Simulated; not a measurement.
# Pt_Ca (−1) in a 54-atom cell of CaO (Fm-3m), part 2 of 2

Aim: the structure, spin and electronic states of Pt_Ca in CaO (Fm-3m) with charge −1. The model is a cell of 54 host atoms with 1 Ca taken out and 1 Pt put in.

Plane-wave PAW DFT, r2SCAN; relaxation and single points of a defect supercell at fixed charge in a uniform background.

So far: The starting structure; Geometry, r2SCAN.

## Step 2: Geometry, r2SCAN (continued)

Level of this step: plane-wave PAW DFT, r2SCAN; relaxation of all atoms of a defect supercell at fixed charge in a uniform background; PAW set soft_1.

Relaxation path:

```
step  energy less that of the first step (eV)  largest force component (eV/Å)
   1                                   0.0000                          2.6473
   2                                  -1.6794                          0.4921
   3                                  -1.9047                          0.4785
   4                                  -1.9715                          0.0787
   5                                  -1.9759                          0.0375
   6                                  -1.9785                          0.0113
```

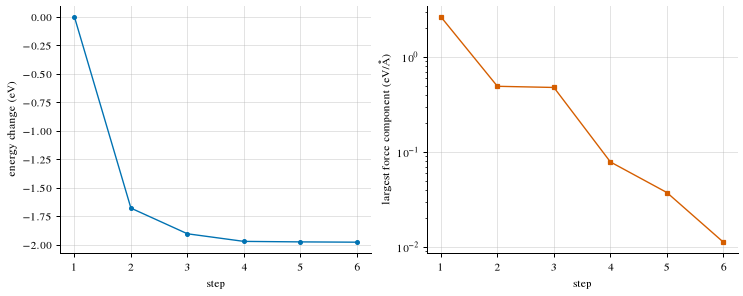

Energy and largest force along the relaxation.

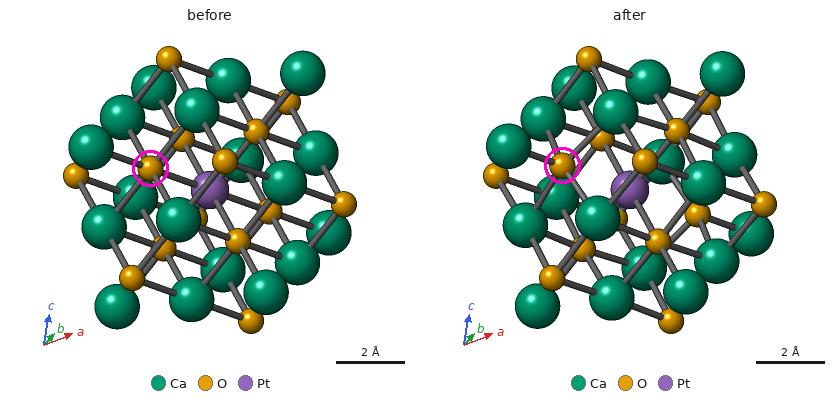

Before and after: the atoms that start within 5 Å of the centre. O28, which moves most, is ringed if it is among them.

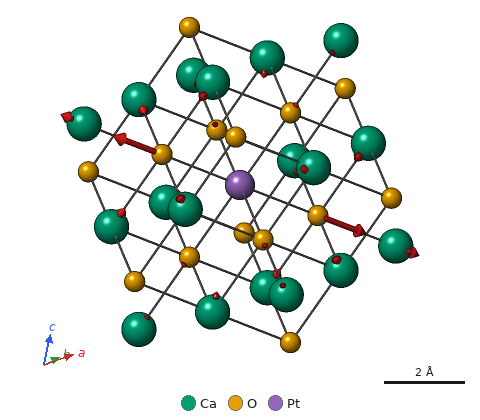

Displacements in the relaxation from the typed sites near the centre, exaggerated, the mean shift taken out; the longest in the cell stands for 0.33 Å.

The atoms that moved most (Å, from the sites as typed, ahead of the random displacement, the mean shift of all atoms taken out):

```
atom      dx      dy      dz  length
 O28  -0.001  -0.002  -0.331   0.331
 O50   0.001   0.002   0.331   0.331
Ca29   0.000   0.002  -0.095   0.095
 Ca1  -0.001  -0.001   0.095   0.095
Ca39  -0.070   0.000  -0.001   0.070
Ca45   0.070   0.000   0.000   0.070
Ca35  -0.070   0.000   0.000   0.070
Ca15   0.000  -0.069  -0.002   0.069
```

The largest force component ends at 0.0113 eV/Å, within the tolerance of 0.02 eV/Å. The energy fell by 1.98 eV, counted from the randomly displaced start.

Neighbours of Pt51 at the end:

| atom | distance (Å) |
| --- | --- |
| O34 | 2.415 |
| O44 | 2.423 |
| O32 | 2.425 |
| O46 | 2.428 |
| O50 | 2.729 |
| O28 | 2.729 |
| Ca39 | 3.338 |
| Ca21 | 3.339 |
| Ca35 | 3.339 |
| Ca53 | 3.340 |
| Ca33 | 3.341 |
| Ca37 | 3.341 |
| Ca15 | 3.342 |
| Ca47 | 3.343 |
| Ca49 | 3.344 |
| Ca45 | 3.345 |

## Step 3: Single point

Defect states can disperse in a cell of this size, so the energy is taken again at a 2×2×2 shifted mesh, on the relaxed structure. This run also reports how far each state near the gap is spread, and the spin density at the nuclei.

The sampling is now a 2×2×2 shifted mesh.

Contents of qm1_M1.point/input.yaml:

```yaml
crystal:
  checkpoint: "../qm1_M1.relax.run"
  host: checkpoint
total_charge: -1
basis:
  ecutwfc: 500
  xc_grid: 2
hamiltonian:
  xc: r2scan
  pseudopotentials: { kind: paw, paw: { folder: soft_1 } }
kpoints:
  mp_grid: { grid: [2, 2, 2], shift: [0.5, 0.5, 0.5] }
magnetization:
  spin_polarized: true
  initial_magnetization: 1
  spin_locking: { lock_magnetization: hard }
scf:
  occupations: { method: fermi_dirac, width: 0.01 }
  max_iter: 100
output:
  forces: true
  eigenvalues: true
  charged_corrections:
    epsilon: 3.85
    static_epsilon: 16.67
    defect_position: [0.666667, 0.666667, 0.333333]
  eigenstates: { localisation: true }
  populations: true
  efg: {}
checkpoint:
  read: "../qm1_M1.relax.run"
  write: "../qm1_M1.point.run"
  compress: false
  write_wavefunctions: false
  write_every: 100000
```

On the command line:

```bash
$ dft run input.yaml --threads 4 --pin off --max-ram 15073MiB --backend cpu --events-out ev --progress --plain --runs-dir out
```

Numbers of over 12 decimals in the logs are rounded to 6 here.

Output:

```text
[...]
crystal.checkpoint: the structure is that of <dir>, a `relax` run, at its step 6: its result, under r2scan at a charge of -1 e; 54 atoms read, 0 with a starting moment; crystal.structure_sha256 for this input is
Pt: output.efg is read without spin–orbit coupling, which moves field gradients at and beside such atoms by some per cent and up to a factor of two; PAW files take it under magnetization.noncollinear and magnetization.spin_orbit
[...]
Crystal: 54 atoms, lattice volume = 744.345 Å³
Basis set: ecut = 500 eV, 18883 PW (Γ), exchange–correlation on 150×150×150 points (8 copies of the dense FFT grid, shifted against one another)
Bands: 275, of which v1, the nominal top of the filled ones, is band 221 counted from 1 (220 counted from 0)
Symmetry: 1 space group operations
[...]
k-points: 4 of 8 (time reversal used)
[...]
Stability of the state it starts from, as read at its close in the collinear treatment: not read, because the mixer in use, unlike msr1, does not test its closes by its own steps (another_mixer); its run was given moments
Starting moments: Σ|m| = 1 μB on 54 of 54 sites; this step starts from the density that it was given
[...]
SCF iter   8: F=-75339.932334 eV  HF=-75339.932334 eV  |F-HF|=2.33e-9  |Δ(HF+E_count)|=   2.94e-8  Δρ=1.08e-6 (↑9.39e-7 ↓1.08e-6)  dr2=1.67e-8  dr2_τ=3.65e-10  dr2_m=2.29e-10  M=1.000 μB ∫|m|=1.303 μB  ethr=1.71e-11  ⟨swp⟩=3.0  Hψ=5760  notcnv=0
SCF 1 converged in 8 iterations: F = -75339.932334 eV  dr2 = 1.67e-8
[...]
this state was not tested for a lower state beside it, because the mixer in use, unlike msr1, does not test its closes by its own steps (another_mixer; see scf.mixing.algorithm and scf.lower_state_search)
SCF converged after 8 iterations
Magnetization: 1.0000 μB (221.0000 up, 220.0000 down)
Absolute magnetization: 1.3075 μB (∫|ρ↑−ρ↓|, with the PAW one-centre terms)
[...]
Per-site moments (μB) at R_I (Å): [(-0.000853583, 0.891774), (0.000199802, 0.986862), (-2.1578642453150967e-5, 0.987087), [... 51 left out ...]
Free energy (F): -75339.932334 eV
[...]
Internal energy: -75339.932334 eV  (E = F + TS)
E sigma→0 (E₀):  -75339.932334 eV
Fermi energy:    10.519260 (↑ 10.809914, ↓ 10.519260) eV
[...]
--- Forces (eV/Å), atoms counted from 1 ---
  atom   1  Ca     0.01133783     0.01064357     0.00787722
  atom   2  O     -0.00419764     0.00372381     0.00169156
  [... 25 atoms left out ...]
  atom  28  O      0.00307307     0.01831683     0.00953120
  [... 3 atoms left out ...]
  atom  32  O      0.00651493    -0.01949416     0.00842974
  [... 1 atom left out ...]
  atom  34  O      0.01942132    -0.00792356    -0.01024771
  atom  35  Ca    -0.00361713    -0.00139307     0.01361785
  [... 8 atoms left out ...]
  atom  44  O     -0.01950065     0.00935997     0.00727966
  [... 1 atom left out ...]
  atom  46  O     -0.00973186     0.01614410    -0.01097264
  atom  47  Ca     0.00181630    -0.00800437     0.01132165
  [... 2 atoms left out ...]
  atom  50  O     -0.01692489    -0.01449958    -0.00520106
  atom  51  Pt    -0.00511458     0.00137479     0.00080698
  [... 1 atom left out ...]
  atom  53  Ca     0.00410747    -0.00689732     0.00257722
  [... 1 atom left out ...]
  max |Σ_I F_I| component: 4.32e-2 eV/Å
--- PAW observables at the nuclei: V_zz in 10²¹ V/m², potentials from the cell's mean, atoms counted from 1 ---
  [... 54 lines on atoms farther from the defect left out ...]
  atom  28  O  V_zz =    -0.678687   η = 0.0231   by run symmetry: allowed
            electrostatic potential = -625.484349 V   contact ρ = 2155.799193 e/Å³   contact ρ_s (e/Å³): all electrons -0.138692, valence -0.167484
  [... 6 lines on atoms farther from the defect left out ...]
  atom  32  O  V_zz =    +5.863282   η = 0.0542   by run symmetry: allowed
[...]
atom  34  O  V_zz =    +5.997485   η = 0.0494   by run symmetry: allowed
[...]
atom  35  Ca V_zz =    -0.960608   η = 0.5888   by run symmetry: allowed
[...]
atom  44  O  V_zz =    +5.935420   η = 0.0549   by run symmetry: allowed
[...]
atom  46  O  V_zz =    +5.843775   η = 0.0565   by run symmetry: allowed
[...]
atom  47  Ca V_zz =    -0.946695   η = 0.6101   by run symmetry: allowed
[...]
atom  50  O  V_zz =    -0.678870   η = 0.0134   by run symmetry: allowed
[...]
atom  51  Pt V_zz =   -36.220104   η = 0.0065   by run symmetry: allowed
[...]
atom  53  Ca V_zz =    -0.116451   η = 0.2862   by run symmetry: allowed
[...]
--- Charged-cell corrections in eV (Makov–Payne, q = -1.000 e, ε = 3.850 of the electrons, 16.670 with the ions) ---
[...]
E_corr1          = +0.595995  (monopole, q²α_M/2εL)
  F Makov-Payne    = n/a  (the rows are of the electrons' constant alone; dft place-levels tells what screens the charge)
[...]
--- Band table (eV; the first three rows and the last of 8) ---
[...]
[... further k-points left out ...]
--- Löwdin populations: 54 sites ---
  site symbol       q [e]    m [muB]
     0     Ca      8.3338    -0.0003
     1      O      7.3702     0.0002
  [... 25 atoms left out ...]
    27      O      7.3515    -0.0164
  [... 3 atoms left out ...]
    31      O      7.2725     0.0804
  [... 1 atom left out ...]
    33      O      7.2704     0.0782
    34     Ca      8.3375    -0.0007
  [... 8 atoms left out ...]
    43      O      7.2716     0.0776
  [... 1 atom left out ...]
    45      O      7.2728     0.0802
    46     Ca      8.3377    -0.0007
  [... 2 atoms left out ...]
    49      O      7.3515    -0.0163
    50     Pt     17.7237     0.7301
  [... 1 atom left out ...]
    52     Ca      8.3355    -0.0011
  [... 1 atom left out ...]
  spilling = 0.017984 (of n_electrons = 441.000000)
```

Elapsed: 8.9 min, on 4 threads of AMD EPYC 7571, shared host; peak memory 5.5 GiB; 34 min of CPU time.

Under r2SCAN at a 2×2×2 shifted mesh the largest force component on this structure is 0.02 eV/Å.

States next to the filling edge at the first k-point, on the run's own zero (eigenstates.tsv). The participation number counts the atoms that a state is spread over, of 54; bands count from 0.

```csv
spin,band,energy (eV),occupation,participation,largest share on,share
down,214,7.483,1.00,23.7,O28,0.07
down,215,7.486,1.00,25.6,O28,0.07
down,216,8.317,1.00,2.2,Pt51,0.67
down,217,8.526,1.00,1.8,Pt51,0.74
down,218,8.529,1.00,1.8,Pt51,0.73
down,219,9.914,1.00,2.2,Pt51,0.65
down,220,11.135,0.00,2.1,Pt51,0.69
down,221,12.277,0.00,7.9,Pt51,0.31
down,222,12.363,0.00,42.3,Ca5,0.04
down,223,12.396,0.00,43.6,Ca5,0.03
down,224,12.409,0.00,40.9,Ca9,0.04
up,215,7.483,1.00,24.5,O28,0.08
up,216,8.232,1.00,2.2,Pt51,0.67
up,217,8.258,1.00,1.9,Pt51,0.71
up,218,8.269,1.00,1.9,Pt51,0.71
up,219,9.420,1.00,2.9,Pt51,0.55
up,220,9.643,1.00,2.3,Pt51,0.63
up,221,11.967,0.00,7.2,Pt51,0.33
up,222,12.360,0.00,42.4,Ca5,0.04
up,223,12.394,0.00,43.7,Ca5,0.03
up,224,12.406,0.00,41.0,Ca9,0.04
up,225,12.850,0.00,39.9,Ca7,0.05
```

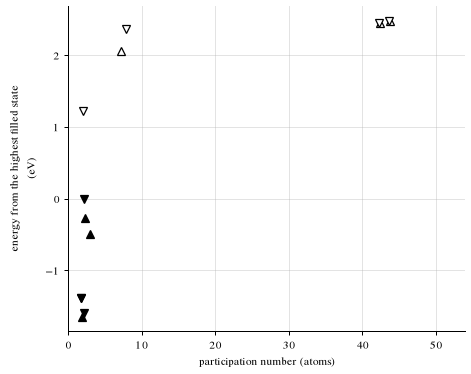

States next to the filling edge at the first k-point: energy against spread. Filled marks are occupied, open marks empty; triangles up and down are the spins.

Under r2SCAN at the first k-point of a 2×2×2 shifted mesh, the highest filled state is spin down, spread over 2 of 54 atoms, and the lowest empty one, 1.22 eV above it, is spin down, spread over 2 of 54 atoms.

Valence electrons by atom (Löwdin), nearest atoms first, with the excess over far atoms of the same element, which can also hold differences between inequivalent host sites (the log counts sites from 0):

| atom | distance from the centre (Å) | electrons | excess |
| --- | --- | --- | --- |
| Pt51 | 0.01 | 17.724 | - |
| O34 | 2.42 | 7.270 | -0.100 |
| O44 | 2.42 | 7.272 | -0.099 |
| O46 | 2.42 | 7.273 | -0.097 |
| O32 | 2.43 | 7.272 | -0.098 |
| O28 | 2.72 | 7.351 | -0.019 |
| O50 | 2.73 | 7.352 | -0.019 |
| Ca35 | 3.34 | 8.338 | 0.001 |

The largest moments in the atoms' spheres: Pt51 0.71, O32 0.07, O46 0.07, O34 0.07, O44 0.07, O28 -0.02 μB.

Isotropic hyperfine couplings from the contact spin densities (Fermi contact term with core polarisation, no dipolar part), the largest:

```csv
atom,isotope,distance from the centre (Å),contact spin density (e/Å³),A (MHz)
Pt51,195Pt,0.01,-24.5,-3544.8
O32,17O,2.43,0.535,-48.0
O46,17O,2.42,0.534,-48.0
O34,17O,2.42,0.522,-46.9
O44,17O,2.42,0.520,-46.7
O50,17O,2.73,-0.139,12.5
O28,17O,2.72,-0.139,12.5
Ca19,43Ca,4.78,0.105,-4.7
Ca11,43Ca,4.77,0.105,-4.7
Ca23,43Ca,4.77,0.103,-4.6
```

From the caveats of place-levels on the r2SCAN run of this state at a 2×2×2 shifted mesh, each cut to its opening words:

- charge −1 (1 μB): its alignment with the host at atomic sites is doubtful: the cell is too small to show whether the defect's potential has decayed: take a larger one
- charge −1 (1 μB): flagged: stability check not made

## Step 4: Summary of results

- charge: −1
- total moment: 1.00 μB, locked in the input
- energy gained in the first finished relaxation of this state as set up: 1.98 eV, from the randomly displaced start
- largest displacement from the ideal sites: 0.33 Å
- neighbours of Pt51: O 2.41, O 2.42, O 2.43, O 2.43, O 2.73, O 2.73 Å
- correction by place-levels, image charge and alignment (r2SCAN): -0.03 eV
- move of Pt51 off its site: 0.01 Å
- highest filled state at the first k-point: spin down, spread over 2 of 54 atoms
- lowest empty state at the first k-point: 1.22 eV above it, spin down, spread over 2 of 54 atoms
- largest moment in an atom's sphere: 0.71 μB on Pt51
- largest contact hyperfine coupling: -3545 MHz (195Pt, Pt51)

What this shows: At charge −1 the cell relaxes by 1.98 eV from its start (a figure that depends in part on that start) in its first finished relaxation; after the last one (r2SCAN) atoms stand up to 0.33 Å from the ideal sites; at the first k-point the highest filled state is spread over 2 of 54 atoms and the lowest empty one lies 1.22 eV above it. place-levels (r2SCAN) holds charge −1 at 1 μB, and puts (0/−1) at 2.68 eV above the valence top, with a gap of 4.20 eV. The energy fell by 1.978 eV from the randomly displaced start; against the sites as typed, O28 ends farthest off, by 0.33 Å, once the mean shift is taken out. Against a neutral run at the same places, place-levels reads the difference in charge as narrow (1.36 Å where it is widest against the cell, wide from 1.44 Å); the carrier so read can be that of either run. Keep in mind: r2SCAN makes the gap too small and tends to spread out bound carriers; spin–orbit coupling, which can matter with heavy atoms, is left out.

[Logs are printed without paths, hosts, clocks, repeated set-up lines and the standing remarks that a program may print on its own settings, such as how far it seeks lower states.]

[Hosts, paths, dates, database ids (printed as entryN), source tags and the programs' standing remarks are cut or masked in the printed files.]

[A defect's name tells the site on which it was built; relaxed atoms can leave that site.]

[For some hosts the program warned that the k-mesh of the response run may be too coarse for force constants and the static dielectric constant; such warnings are not shown here.]
